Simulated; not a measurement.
# HfB₂: density of states, PBE and PBEsol

HfB₂, hexagonal, space group P6/mmm (No. 191); a = 3.140 Å and c = 3.480 Å. The same cell was run with PBE and PBEsol. Each set counts from its own Fermi level. Curves are smoothed (Gaussian, σ = 0.1 eV).

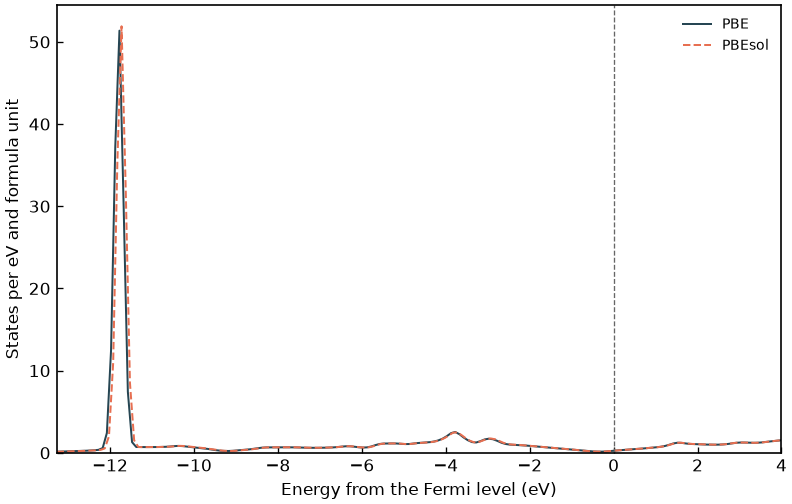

Means are taken over the group of filled bands that holds most of a shell.

| level | states at the Fermi level (per eV and formula unit) | mean energy of filled Hf 4f (eV) |
| --- | --- | --- |
| PBE | 0.26 | −11.77 |
| PBEsol | 0.26 | −11.72 |

The mean energies in the table differ by less than 0.1 eV.

Spin–orbit coupling is left out; it splits the Hf 4f level in two, over 1 eV apart. PBE also puts this level too high.

Unless a measurement is named, the values are calculated.

What the underlying runs cost (SCF, bands and DOS, HfB2, 3 atoms, k-mesh 12×12×10, cutoff 420 eV, dense mesh 24×24×18), all on 4 threads of AMD EPYC 7B13 (Zen 3), shared host:

| level | wall time |
| --- | --- |
| PBE | 5.2 s |
| PBEsol | 4.4 s |
